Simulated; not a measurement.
## TaGa$_{2}$: band-structure calculation

- system: TaGa$_{2}$ (P4/mmm, 3 atoms in the cell)
- method: DFT r2SCAN, scalar-relativistic, plane waves, PAW, no spin polarisation

The structure was made by a generator, so it may or may not be a known phase. Figures and captions count atoms from 1; the log counts them from 0 in places.

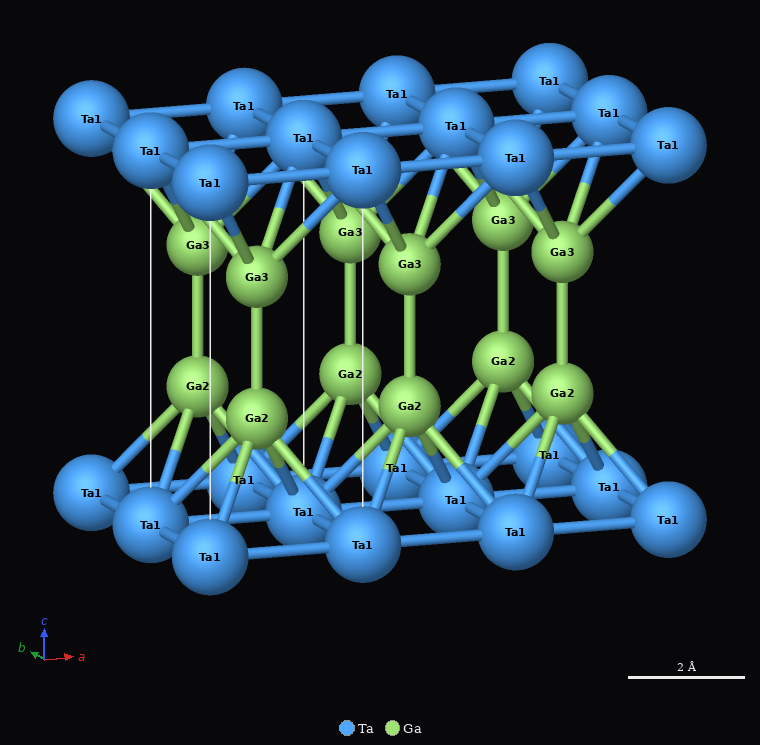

The structure (ball-and-stick view of the cell of the calculation, repeated 3 × 2 × 1, seen slightly off an axis; atoms are numbered from 1 in the order of the input). An atom can appear more than once, as a periodic image.

**The input**
```yaml
crystal:
  lattice:
    - [2.8289642999, 0.0, 0.0]
    - [0.0, 2.8289642999, 0.0]
    - [0.0, 0.0, 6.6080717302]
  atoms:
    - { symbol: Ta, position: [0.0, 0.0, 0.0] }
    - { symbol: Ga, position: [0.5, 0.5, 0.3107610352] }
    - { symbol: Ga, position: [0.5, 0.5, 0.6892389648] }
basis:
  ecutwfc: 500
kpoints:
  mp_grid: { grid: [16, 16, 8] }
  band_path:
    path:
      - [[0.0, 0.0, 0.0], [0.0, 0.5, 0.0], [0.5, 0.5, 0.0], [0.0, 0.0, 0.0], [0.0, 0.0, 0.5], [0.0, 0.5, 0.5], [0.5, 0.5, 0.5], [0.0, 0.0, 0.5]]
      - [[0.0, 0.5, 0.0], [0.0, 0.5, 0.5]]
      - [[0.5, 0.5, 0.0], [0.5, 0.5, 0.5]]
    npoints: 14
hamiltonian:
  xc: r2scan
scf:
  occupations: { method: gaussian, width: 0.1 }
  n_extra_bands: 7
output:
  forces: true
  stress: true
  eigenvalues: true
  populations: true
  dos: { projected: true, de: 0.02, nscf_kmesh: { grid: [20, 20, 10] } }
  bader: true
  write_density: true
  write_potential: true
  elf: true
  volumetric_format: npy
```

Launched with:
```bash
dft run input.yaml --threads 1 --pin off --max-ram 2560MiB --backend cpu --events-out ev --progress --plain --runs-dir out
```

**The program's output**
```
scf.n_extra_bands = 7 over 20 filled bands (N_el = 39.0): the run solves 27 bands
Engine: dft, x86_64-unknown-linux-gnu
Pseudopotentials: kind: paw
Pseudopotential: Ta, paw, valence charge 13, recommended cutoff 500 eV (meta_gga), Ta.paw
Pseudopotential: Ga, paw, valence charge 13, recommended cutoff 500 eV (meta_gga), Ga.paw
Functional definition: r2SCAN
  parameter k0 = 0.174
  parameter k1 = 0.065
  parameter a1 = 4.9479
  exchange = r2scan_x(k0 = k0, k1 = k1, a1 = a1)
  correlation = r2scan_c
Crystal: 3 atoms, lattice volume = 52.885 Å³
Basis set: ecut = 500 eV, 1337 PW (Γ), exchange–correlation on 96×96×200 points (64 copies of the dense FFT grid, shifted against one another)
Bands: 27, of which v1, the nominal top of the filled ones, is band 20 counted from 1 (19 counted from 0)
Symmetry: 16 space group operations
Space group: P4/mmm (ITA 123), of the structure as read, at distance tolerance 3.8e-5 Å
k-points: 225 of 2048
Non-local potential: Ta, projectors of the file, l = 0: 3, l = 1: 2, l = 2: 2, l = 3: 1
Non-local potential: Ga, projectors of the file, l = 0: 2, l = 1: 2, l = 2: 3, l = 3: 1
PAW form: soft (Blöchl's): semilocal exchange-correlation on the pseudo side does not see the compensation charge
PAW frozen core: Ta, regenerated for the run's functional (the file was generated under x = pbe(κ = 0.804, μ = 0.2195149727645171), c = pbe(β = 0.06672455060314922))
PAW frozen core: Ga, regenerated for the run's functional (the file was generated under x = pbe(κ = 0.804, μ = 0.2195149727645171), c = pbe(β = 0.06672455060314922))
PAW one-centre angular grid: Ta, 590 points (default); XC on 160 Gauss nodes
PAW one-centre angular grid: Ga, 590 points (default); XC on 160 Gauss nodes
Initial density: superposition of atomic densities (neutral atoms: chi_scale 0, normalization atom), corrected by the library's trained network
Initial wavefunctions: pseudopotential atomic-orbital guess
Functional: x = r2scan, c = r2scan; τ floored in thin density (d = 2e-4 eV/Å³)
SCF iter   1: F=—  HF=-17525.432133 eV  |F-HF|=—  |Δ(HF+E_count)|=         —  Δρ=1.09e-2  dr2=3.28e-2  dr2_τ=2.25e-2  ethr=1.77e-3  ⟨swp⟩=5.5  Hψ=28701  notcnv=0  defer=12
preconditioner: auto → Kerker (q_TF=auto, 2.593 Å⁻¹)  [metal: Δε(μ)=0.043 eV  Ē_g=16.198 eV  σ=0.100 eV  W_gap=0.24  n_scr=16 (ndim 8)  ℏωp=28.4 eV  f_vac=0.001  D(μ)=1.07/eV (n_scr^D=4)]
SCF iter   2: F=—  HF=-17525.463841 eV  |F-HF|=—  |Δ(HF+E_count)|=   3.17e-2  Δρ=4.88e-3  dr2=8.34e-3  dr2_τ=3.53e-4  ethr=8.40e-5  ⟨swp⟩=2.0  Hψ=12501  notcnv=0  defer=546
SCF iter   3: F=—  HF=-17525.464452 eV  |F-HF|=—  |Δ(HF+E_count)|=   6.10e-4  Δρ=3.17e-3  dr2=4.53e-3  dr2_τ=8.75e-5  ethr=2.14e-5  ⟨swp⟩=2.1  Hψ=9040  notcnv=0  defer=546
SCF iter   4: F=—  HF=-17525.464587 eV  |F-HF|=—  |Δ(HF+E_count)|=   1.35e-4  Δρ=4.50e-4  dr2=3.58e-4  dr2_τ=7.40e-6  ethr=1.16e-5  ⟨swp⟩=2.0  Hψ=6619  notcnv=0  defer=546
SCF iter   5: F=—  HF=-17525.464603 eV  |F-HF|=—  |Δ(HF+E_count)|=   1.64e-5  Δρ=1.21e-4  dr2=3.31e-5  dr2_τ=1.97e-6  ethr=9.19e-7  ⟨swp⟩=2.2  Hψ=7024  notcnv=0  defer=546
SCF iter   6: F=—  HF=-17525.464602 eV  |F-HF|=—  |Δ(HF+E_count)|=   6.81e-7  Δρ=5.78e-5  dr2=2.23e-6  dr2_τ=9.42e-8  ethr=8.48e-8  ⟨swp⟩=2.2  Hψ=6857  notcnv=0  defer=546
SCF iter   7: F=—  HF=-17525.464603 eV  |F-HF|=—  |Δ(HF+E_count)|=   6.65e-7  Δρ=1.97e-5  dr2=2.75e-7  dr2_τ=7.34e-9  ethr=5.71e-9  ⟨swp⟩=2.0  Hψ=8944  notcnv=0  defer=546
SCF iter   8: F=-17525.464603 eV  HF=-17525.464603 eV  |F-HF|=5.60e-10  |Δ(HF+E_count)|=   1.27e-7  Δρ=4.49e-6  dr2=1.12e-8  dr2_τ=8.47e-10  ethr=2.56e-10  ⟨swp⟩=13.0  Hψ=40555  notcnv=0
SCF 1 converged in 8 iterations: F = -17525.464603 eV  dr2 = 1.12e-8
  greatest PAW one-centre occupation: 0.998 electrons in one spin orbital (limit 2), on the Ta atom at site 0 (counted from 0), in its partial waves of l = 0
NSCF: frozen V_eff on 129 k-points
NSCF: frozen V_eff on 396 k-points
SCF converged after 8 iterations
Free energy (F): -17525.464603 eV
Harris-Foulkes:  -17525.464603 eV  (|F-HF|=5.60e-10)
Internal energy: -17525.459457 eV  (E = F + TS)
E sigma→0 (E₀):  -17525.462030 eV
Entropy (-TS):   -0.005146 eV (-1.715 meV/atom)
Fermi energy:    13.239594 eV
--- Per-component energies (eV) ---
  E_band       = -178.906442
  E_kinetic    = 597.618752
  E_local      = -4122.813798  (includes V_loc(G=0)·N_el)
  E_nonlocal   = 865.790022
  E_hartree    = 1884.931151
  E_xc         = -329.819478
  E_vxc        = -342.369720  (∫ρ·V_xc dr)
  E_paw        = -12427.469928  (= ΣΔE_a)
  E_vpaw       = -964.734362  (= ΣTr[D̂ρ^β])
  E_aug_tail   = -0.000001  (compensation charges beyond the density's cutoff)
  E_vtau       = 17.740054  (kinetic-family band-sum trace: ∫τ·v_τ [+ j·A + Jᵃ·Aᵃ] dr)
  E_ewald      = -3991.633756
  E_core_change = -2.062420  (= ΣΔE_core)
  E_smearing   = -0.005146  (= −TS)
  E_closure    = 0.000000  (closes the sum)
  Σ components = -17525.464603   (vs F -17525.464603, Δ=0.00e0)
--- Forces (eV/Å), atoms counted from 1 ---
  atom   1  Ta    -0.00000000    -0.00000000    -0.00000000
  atom   2  Ga     0.00000000     0.00000000     0.00172202
  atom   3  Ga    -0.00000000     0.00000000    -0.00172202
  max |Σ_I F_I| component: 4.34e-19 eV/Å
--- Stress (GPa, compression-positive) ---
       -2.944308       0.000000      -0.000000
        0.000000      -2.944308       0.000000
       -0.000000       0.000000      -3.760276
  P = ⅓ Tr σ = -3.2163 GPa (-32.163 kbar)
--- Band table (eV; the first three rows and the last of 225) ---
  k-point 0: bands = ["-56.3159", "-22.3340", "-21.7102", "-21.7102", "-2.1091", "-2.0877", "-2.0668", "-1.7894", "-1.7894", "-1.7537", "-1.6983", "-1.6821", "-1.6474", "-1.6474", "2.0772", "5.4504", "6.8854", "10.6215", "12.2001", "16.0654", "16.0654", "17.7355", "18.9123", "21.3025", "21.3025", "23.3579", "24.9449"]
  k-point 1: bands = ["-56.3159", "-22.3340", "-21.7102", "-21.7102", "-2.1086", "-2.0848", "-2.0673", "-1.7903", "-1.7903", "-1.7562", "-1.6982", "-1.6822", "-1.6464", "-1.6464", "2.1428", "5.0328", "7.3652", "10.6216", "12.1014", "16.0530", "16.0530", "17.5384", "18.9123", "21.4202", "21.4202", "23.6394", "24.5941"]
  k-point 2: bands = ["-56.3160", "-22.3340", "-21.7102", "-21.7102", "-2.1073", "-2.0777", "-2.0686", "-1.7925", "-1.7925", "-1.7627", "-1.6980", "-1.6824", "-1.6441", "-1.6441", "2.3388", "4.3418", "8.2258", "10.6216", "11.8017", "16.0236", "16.0236", "17.1193", "18.9123", "21.7615", "21.7615", "24.2438", "24.2625"]
  k-point 224: bands = ["-56.1880", "-22.5367", "-22.5367", "-22.1081", "-2.0065", "-1.9860", "-1.9700", "-1.9700", "-1.9164", "-1.7532", "-1.7532", "-1.5770", "-1.5652", "-1.5266", "8.1971", "10.2179", "10.2179", "11.1378", "13.7376", "13.7376", "14.1359", "15.9661", "15.9661", "16.8504", "17.3696", "17.6951", "20.9656"]
--- Löwdin populations: 3 sites ---
  site symbol       q [e]
     0     Ta     12.5699
     1     Ga     13.1710
     2     Ga     13.1710
  spilling = 0.002257 (of n_electrons = 39.000000)
--- Bader charges: 3 sites ---
  site symbol  charge [e]  shift [e]
     0     Ta      0.4540     0.0000
     1     Ga     -0.2270     0.0000
     2     Ga     -0.2270     0.0000
  estimated error of the sums over rays = 2.2e-4 e
```

**File bader_charges.tsv**
```
# site	symbol	x_ang	y_ang	z_ang	partial_charge_e	electrons	volume_ang3	relative_density_drop	shared_charge_e	partial_wave_shift_e
# quadrature_error_electrons = 2.2e-4
0	Ta	0.0000	0.0000	0.0000	0.45402	72.54598	16.96	-	0.45402	0.00000
1	Ga	1.4145	1.4145	2.0535	-0.22701	31.22701	17.96	-	-0.22701	0.00000
2	Ga	1.4145	1.4145	4.5545	-0.22701	31.22701	17.96	-	-0.22701	0.00000
```

**File populations.tsv**
```
# site	symbol	l	j	q
# orbitals = lowdin
# n_electrons = 39.000000
# spilling = 0.002257
0	Ta	0_5S	-	1.922469
0	Ta	0_6S	-	0.551117
0	Ta	1_5P	-	5.973600
0	Ta	2_5D	-	4.122737
1	Ga	0_4S	-	1.083018
1	Ga	1_4P	-	2.106255
1	Ga	2_3D	-	9.981750
2	Ga	0_4S	-	1.083018
2	Ga	1_4P	-	2.106255
2	Ga	2_3D	-	9.981750
```

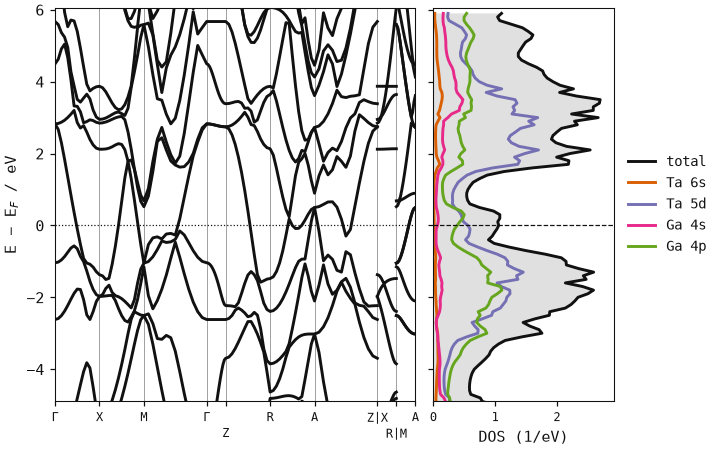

Band structure along Γ–X–M–Γ–Z–R–A–Z|X–R|M–A and density of states (projected on Löwdin-orthogonalised atomic shells), with energies from the Fermi level. Bands cross the Fermi level: a metal at this level of theory.

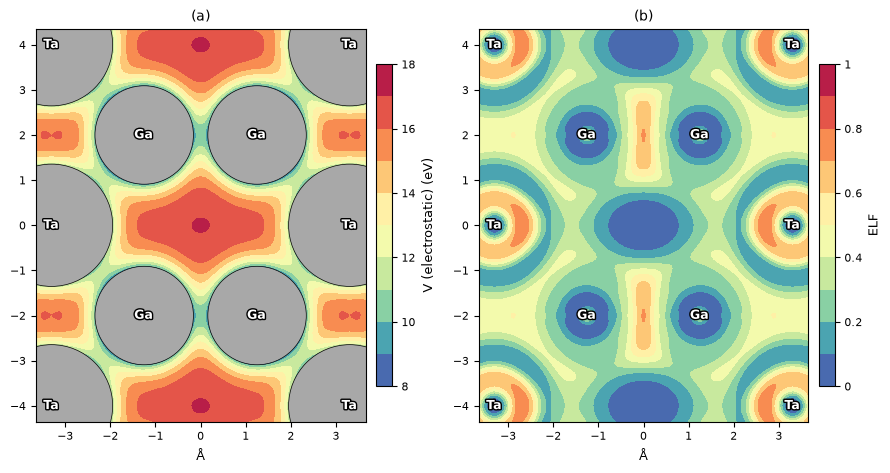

(a) electrostatic potential energy of an electron; (b) electron localisation function on the (110) plane of the conventional cell. Grey discs, where drawn, cover atomic cores. Atoms in the plane: Ta and Ga. Ga–Ga (2.50 Å): the ELF peaks at about 0.70 between the atoms. Ta–Ga (2.87 Å): the ELF is about 0.30 at the midpoint (no shared electron pair). The strong features right at Ta lie inside the PAW spheres (semicore, d or f shells) and say nothing about bonding. Outside the cores the potential energy rises away from the atoms and is highest about 2.3 Å from the nearest atoms; outside the discs it spans about 8 eV, and its zero is arbitrary. In a PAW calculation such maps are meaningful between the atoms, not at the nuclei.

**Summary**

```csv
quantity,value
outcome,converged
space group (tolerance 0.01 Å),P4/mmm (123)
electrons treated,39
free energy,−17525.4646 eV
Fermi energy,13.240 eV
gap on the k-point mesh,none (metallic)
pressure,−3.22 GPa
largest force (length of the vector),0.002 eV/Å
hardware,"1 thread of Intel Xeon @ 2.50GHz (Skylake/Cascade Lake), 189 GiB of memory available, shared host"
wall time,3.3 min
peak memory,0.81 GiB
```

Spin–orbit coupling is left out, which matters for Ta.
